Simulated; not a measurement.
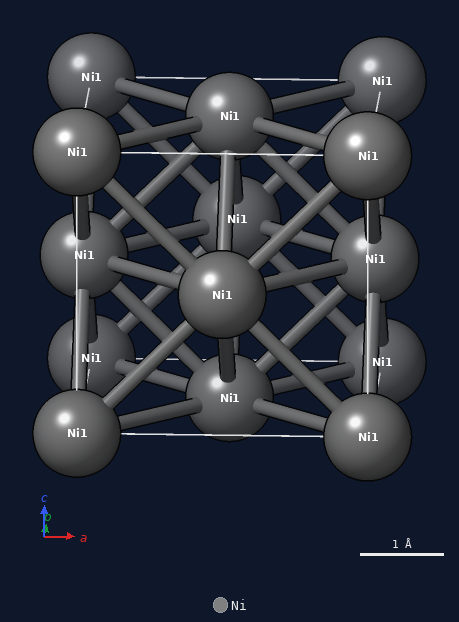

**Figure 1.** The input geometry (ball-and-stick view of the cell 4 times as large as that of the calculation, set on its symmetry axes, seen at an oblique angle; atoms are numbered from 1 in the order of the input). An atom can appear more than once, as a periodic image. Near neighbours in the periodic cell (some may lie outside the picture): Ni has 12 Ni at 2.50 Å.

# Single-point calculation, with input and output: Ni

Ni (Fm-3m, 1 atom in the cell), computed with DFT PBEsol, scalar-relativistic, plane waves, PAW, spin-polarised.

The structure derives from an entry of the Crystallography Open Database. Figures and captions count atoms from 1; the log counts them from 0 in places.

The input:
```yaml
crystal:
  lattice:
    - [0.0, -1.76795, -1.76795]
    - [1.76795, 0.0, -1.76795]
    - [1.76795, -1.76795, 0.0]
  atoms:
    - { symbol: Ni, position: [0.0, 0.0, 0.0], spin: 2.0 }
basis:
  ecutwfc: 420
kpoints:
  mp_grid: { grid: [8, 8, 8] }
hamiltonian:
  xc: pbesol
scf:
  occupations: { method: gaussian, width: 0.1 }
  lower_state_search: "off"
output:
  forces: true
  stress: true
  eigenvalues: true
  populations: true
magnetization:
  spin_polarized: true
```

Machine: 4 threads of Intel Xeon (Granite Rapids), 32 GiB of memory available, shared host.

Launched with:
```bash
dft run input.yaml --threads 4 --pin off --max-ram 10240MiB --backend cpu --events-out ev --progress --plain --runs-dir out
```

What the program printed:
```
Engine: dft, x86_64-unknown-linux-gnu
Pseudopotentials: kind: paw
Pseudopotential: Ni, paw, valence charge 18, recommended cutoff 420 eV (normal), Ni.paw
Functional definition: PBEsol
  exchange = pbesol_x
  correlation = pbesol_c
Crystal: 1 atoms, lattice volume = 11.052 Å³
Basis set: ecut = 420 eV, 181 PW (Γ), exchange–correlation on 36×36×36 points (8 copies of the dense FFT grid, shifted against one another)
Bands: 14, of which v1, the nominal top of the filled ones, is band 9 counted from 1 (8 counted from 0)
Symmetry: 48 space group operations
Space group: Fm-3m (ITA 225), of the structure as read, at distance tolerance 2.2e-5 Å
Magnetic group: BNS 225.116 (UNI 1618), of the structure as read, at distance tolerance 2.2e-5 Å
k-points: 29 of 512
Non-local potential: Ni, projectors of the file, l = 0: 3, l = 1: 2, l = 2: 3, l = 3: 1
PAW form: soft (Blöchl's): semilocal exchange-correlation on the pseudo side does not see the compensation charge
PAW frozen core: Ni, regenerated for the run's functional, and the local potential with it (the file was generated under x = pbe(κ = 0.804, μ = 0.2195149727645171), c = pbe(β = 0.06672455060314922))
PAW one-centre angular grid: Ni, 590 points (default); XC on 64 Gauss nodes
Initial density: superposition of atomic densities (chi_scale 0.1, normalization cell)
Starting moments: Σ|m| = 2 μB on 1 of 1 site
Initial wavefunctions: pseudopotential atomic-orbital guess
Functional: x = pbesol(κ = 0.804, μ = 0.12345679012345678), c = pbesol(β = 0.046)
iter 1 solved again at ethr=7.17e-5 eV; its pass at ethr=3.10e-3 eV (dr2=1.29e-2 eV) is discarded
SCF iter   1: F=—  HF=-5804.646374 eV  |F-HF|=—  |Δ(HF+E_count)|=         —  Δρ=1.23e-1 (↑1.23e-1 ↓1.16e-1)  dr2=1.36e-2  dr2_m=1.43e0  M=0.947 μB ∫|m|=1.055 μB  β_m=0.30  ethr=7.17e-5  ⟨swp⟩=1.0  Hψ=5471  notcnv=0
Mixer restart at iter 1: flushing history
preconditioner: auto → none  [metal: Δε(μ)=0.031 eV  Ē_g=16.647 eV  σ=0.100 eV  W_gap=0.17  n_scr=0 (ndim 8)  ℏωp=35.3 eV  f_vac=0.000  D(μ)=2.45/eV (n_scr^D=58)]
spin-set hold released at iteration 1 (the charge has settled, or the pull on large starting moments outlasts its swing): the magnetisation degrees of freedom join the quasi-Newton model from the next iteration; the mixer history was flushed
SCF iter   2: F=—  HF=-5804.764710 eV  |F-HF|=—  |Δ(HF+E_count)|=   1.18e-1  Δρ=1.15e-1 (↑9.59e-2 ↓1.15e-1)  dr2=2.35e-2  dr2_m=1.12e0  M=0.794 μB ∫|m|=0.929 μB  β_m=0.45  ethr=7.17e-5  ⟨swp⟩=2.1  Hψ=1309  notcnv=0
SCF iter   3: F=—  HF=-5805.361952 eV  |F-HF|=—  |Δ(HF+E_count)|=   5.97e-1  Δρ=9.89e-2 (↑9.89e-2 ↓7.81e-2)  dr2=1.88e0  dr2_m=1.19e-2  M=0.699 μB ∫|m|=0.814 μB  β_m=0.44  ethr=7.17e-5  ⟨swp⟩=3.5  Hψ=2260  notcnv=0  defer=1
SCF iter   4: F=—  HF=-5804.895123 eV  |F-HF|=—  |Δ(HF+E_count)|=   4.67e-1  Δρ=6.15e-2 (↑4.62e-2 ↓6.15e-2)  dr2=1.67e-2  dr2_m=2.91e-1  M=0.649 μB ∫|m|=0.725 μB  β_m=0.44  ethr=7.17e-5  ⟨swp⟩=2.5  Hψ=2119  notcnv=0  defer=29
SCF iter   5: F=—  HF=-5804.951302 eV  |F-HF|=—  |Δ(HF+E_count)|=   5.62e-2  Δρ=5.09e-3 (↑2.17e-3 ↓5.09e-3)  dr2=5.42e-4  dr2_m=1.33e-3  M=0.699 μB ∫|m|=0.794 μB  β_m=0.72  ethr=7.17e-5  ⟨swp⟩=2.6  Hψ=1502  notcnv=0  defer=29
SCF iter   6: F=—  HF=-5804.951558 eV  |F-HF|=—  |Δ(HF+E_count)|=   2.57e-4  Δρ=1.99e-3 (↑1.21e-3 ↓1.99e-3)  dr2=3.62e-5  dr2_m=2.60e-4  M=0.699 μB ∫|m|=0.788 μB  β_m=0.86  ethr=3.01e-6  ⟨swp⟩=1.5  Hψ=933  notcnv=0  defer=29
SCF iter   7: F=—  HF=-5804.951631 eV  |F-HF|=—  |Δ(HF+E_count)|=   7.23e-5  Δρ=3.18e-4 (↑3.18e-4 ↓1.75e-4)  dr2=1.38e-5  dr2_m=7.13e-7  M=0.699 μB ∫|m|=0.783 μB  β_m=0.93  ethr=2.01e-7  ⟨swp⟩=1.6  Hψ=1034  notcnv=0  defer=29
SCF iter   8: F=—  HF=-5804.951629 eV  |F-HF|=—  |Δ(HF+E_count)|=   1.84e-6  Δρ=3.94e-5 (↑3.94e-5 ↓3.86e-5)  dr2=8.48e-10  dr2_m=1.53e-7  M=0.699 μB ∫|m|=0.782 μB  β_m=0.96  ethr=7.68e-8  ⟨swp⟩=2.0  Hψ=1017  notcnv=0  defer=29
SCF iter   9: F=-5804.951629 eV  HF=-5804.951629 eV  |F-HF|=3.15e-9  |Δ(HF+E_count)|=   3.05e-8  Δρ=5.18e-6 (↑2.98e-6 ↓5.18e-6)  dr2=3.37e-9  dr2_m=2.68e-10  M=0.699 μB ∫|m|=0.782 μB  ethr=4.71e-12  ⟨swp⟩=6.3  Hψ=3208  notcnv=0
SCF 1 converged in 9 iterations: F = -5804.951629 eV  dr2 = 3.37e-9
  greatest PAW one-centre occupation: 1.001 electrons in one spin orbital (limit 2), on the Ni atom at site 0 (counted from 0), in its partial waves of l = 1
SCF converged after 9 iterations
Magnetization: 0.6992 μB (9.3496 up, 8.6504 down)
Absolute magnetization: 0.7832 μB (∫|ρ↑−ρ↓|, with the PAW one-centre terms)
Spin contamination: 0.0063 ħ² per cell (⟨S²⟩ above its minimum at these occupations)
Per-site moments (μB) at R_I (Å): [(0.7354499921996348, 1.0313567828839743)]
Free energy (F): -5804.951629 eV
Harris-Foulkes:  -5804.951629 eV  (|F-HF|=3.15e-9)
Internal energy: -5804.941858 eV  (E = F + TS)
E sigma→0 (E₀):  -5804.946744 eV
Entropy (-TS):   -0.009771 eV (-9.771 meV/atom)
Fermi energy:    17.639774 eV
--- Per-component energies (eV) ---
  E_band       = -292.285951
  E_kinetic    = 281.777965
  E_local      = -3460.545661  (includes V_loc(G=0)·N_el)
  E_nonlocal   = 636.172202
  E_hartree    = 1440.932075
  E_xc         = -84.225293
  E_vxc        = -108.991675  (∫ρ·V_xc dr)
  E_paw        = -1594.475600  (= ΣΔE_a)
  E_vpaw       = -522.558951  (= ΣTr[D̂ρ^β])
  E_aug_tail   = 0.000448  (compensation charges beyond the density's cutoff)
  E_ewald      = -3024.775284
  E_core_change = 0.197289  (= ΣΔE_core)
  E_smearing   = -0.009771  (= −TS)
  E_closure    = -0.000000  (closes the sum)
  Σ components = -5804.951629   (vs F -5804.951629, Δ=0.00e0)
--- Forces (eV/Å), atoms counted from 1 ---
  atom   1  Ni    -0.00000000    -0.00000000    -0.00000000
  max |Σ_I F_I| component: 6.98e-32 eV/Å
--- Stress (GPa, compression-positive) ---
      -12.178774       0.000000      -0.000000
       -0.000000     -12.178774      -0.000000
       -0.000000       0.000000     -12.178774
  P = ⅓ Tr σ = -12.1788 GPa (-121.788 kbar)
--- Band table (eV; the first three rows and the last of 58) ---
  k-point 0 ↑: bands = ["-85.7581", "-46.1634", "-46.1634", "-46.1634", "8.5754", "15.1734", "15.1734", "15.1734", "16.3271", "16.3271", "40.9606", "44.7962", "44.7962", "44.7962"]
  k-point 1 ↑: bands = ["-85.7535", "-46.1941", "-46.1678", "-46.1678", "9.1718", "15.0326", "15.2919", "15.2919", "16.2859", "16.2859", "38.0303", "41.9741", "43.6650", "43.6650"]
  k-point 2 ↑: bands = ["-85.7423", "-46.2678", "-46.1785", "-46.1785", "10.7866", "14.8524", "15.3968", "15.3968", "16.3951", "16.3951", "31.7516", "41.0549", "42.5394", "42.5394"]
  k-point 28 ↓: bands = ["-84.8039", "-45.4151", "-45.4151", "-45.3548", "14.3157", "15.1891", "15.1891", "16.9261", "18.0322", "25.3805", "25.3805", "27.6181", "28.5608", "47.4833"]
--- Löwdin populations: 1 site ---
  site symbol       q [e]    m [muB]
     0     Ni     17.7712     0.7303
  spilling = 0.012709 (of n_electrons = 18.000000)
```

File populations.tsv:
```
# site	symbol	l	j	q_up	q_dn
# orbitals = lowdin
# n_electrons = 18.000000
# spilling = 0.012709
0	Ni	0_3S	-	0.998132	0.998205
0	Ni	0_4S	-	0.479072	0.484734
0	Ni	1_3P	-	2.999170	2.999052
0	Ni	2_3D	-	4.774381	4.038486
```

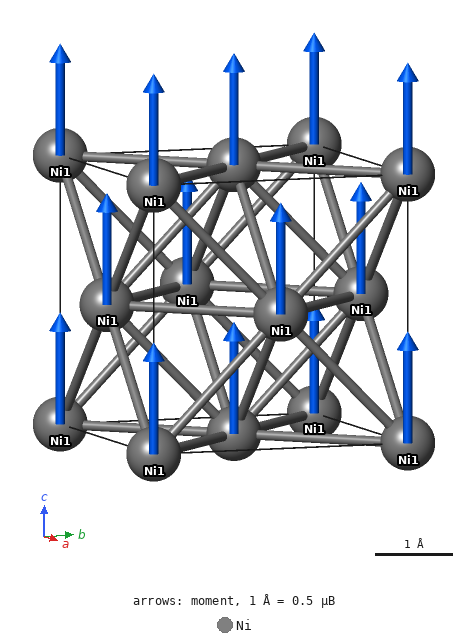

**Figure 2.** Magnetic moments of the sites as blue arrows (ball-and-stick view of the cell 4 times as large as that of the calculation, set on its symmetry axes, seen slightly off an axis; atoms are numbered from 1 in the order of the input); small moments hardly show. The run is collinear, so the axis drawn is arbitrary. Site moments: Ni1 (0.74 μB). They are counted near the atoms and needn't add up to the moment of the cell.

Summary:

| quantity | value |
| --- | --- |
| outcome | converged |
| space group (tolerance 0.01 Å) | Fm-3m (225) |
| electrons treated | 18 |
| free energy | −5804.9516 eV |
| Fermi energy | 17.640 eV |
| gap on the k-point mesh | none (metallic) |
| net moment of the cell | 0.70 μB |
| integrated absolute moment | 0.78 μB |
| pressure | −12.18 GPa |
| largest force (length of the vector) | under 0.001 eV/Å |
| peak memory | 0.32 GiB |

Remarks:

The cell is under a tension of 12.2 GPa at this level, so it is not at its equilibrium volume.
